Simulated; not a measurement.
# How Li₂HfF₆ absorbs light

Li₂HfF₆ (space group P3̄1m, No. 162), with a = 4.975 Å and c = 4.645 Å. The response was computed with LDA, for independent particles, on a mesh of 6 × 6 × 5 k-points, with Gaussian lines of 0.17 eV full width. The curve follows from the dielectric function for the field across the optic axis.

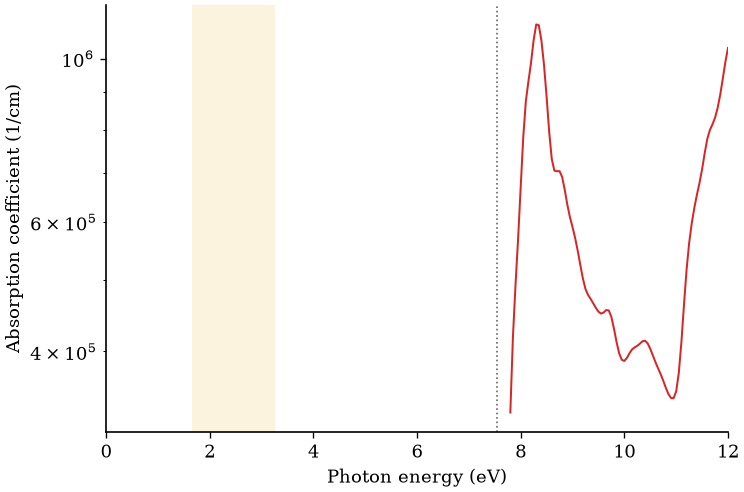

The dotted line marks the smallest vertical gap on the mesh, 7.54 eV. The absorption curve is drawn from 7.8 eV on, since nearer the gap the width of the lines shapes it. At 9.0 eV the coefficient is 590000 per cm, so the intensity falls to 1/e within 16.9 nm. Visible light is shaded. All of it lies below the calculated gap, so a perfect crystal would be colourless at this level.

Weak waves in the curves can still stem from the k-mesh. No excitons are included, and in a crystal with so wide a gap they dominate the measured onset. Local fields are left out too. LDA as a rule gives too small a gap, so direct absorption probably starts at a higher energy in the real crystal. Spin–orbit coupling, sizeable for Hf, isn't included.

Run time: 36 s on 4 threads of AMD EPYC 7R13 (Zen 3), shared host (SCF and optical response, LDA, Li2HfF6, 9 atoms, k-mesh 5×5×5, cutoff 420 eV, dense mesh 6×6×5).
